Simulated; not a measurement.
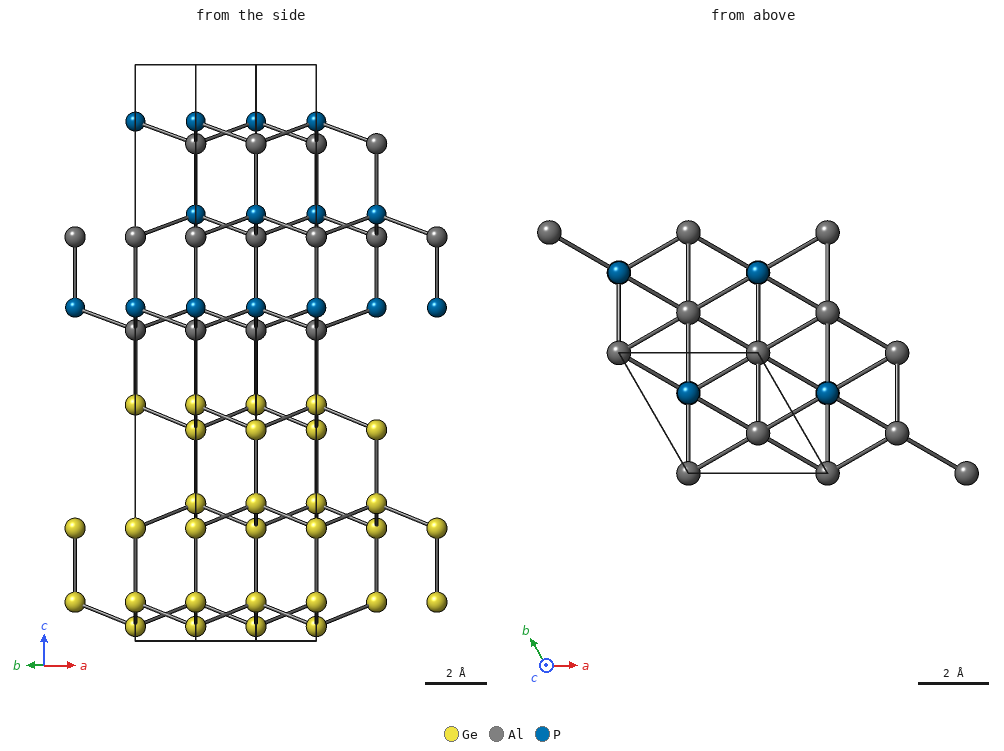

A ball-and-stick picture of a periodic stack of two materials, seen from the side and from above; the box is the simulation cell in a reduced setting, and 2×2 cells are drawn in the plane (a layer on the cell's face shows at both ends).

> Identify both sides of the interface and their planes.

Ge (1 1 1) (Fd-3m, 6 atoms) and AlP (1 1 1) (F-43m, 6 atoms).

> Give the in-plane cell and the period of the stack.

The in-plane vectors are 4.01 and 4.01 Å long, those of Ge, to which AlP is strained; the stack repeats after 19.2 Å.

The atoms and the stacking vector were relaxed with DFT PBEsol, scalar-relativistic, plane waves, PAW, the in-plane cell held. The two parents, named as they started, are listed structures, not always the stable forms, and thin layers can change their stacking on relaxation.

Time and hardware: the PBEsol cell relaxation behind this (12 atoms in its input) needed 2.5 min (wall time) on one thread (processor not recorded). The program was a development build.
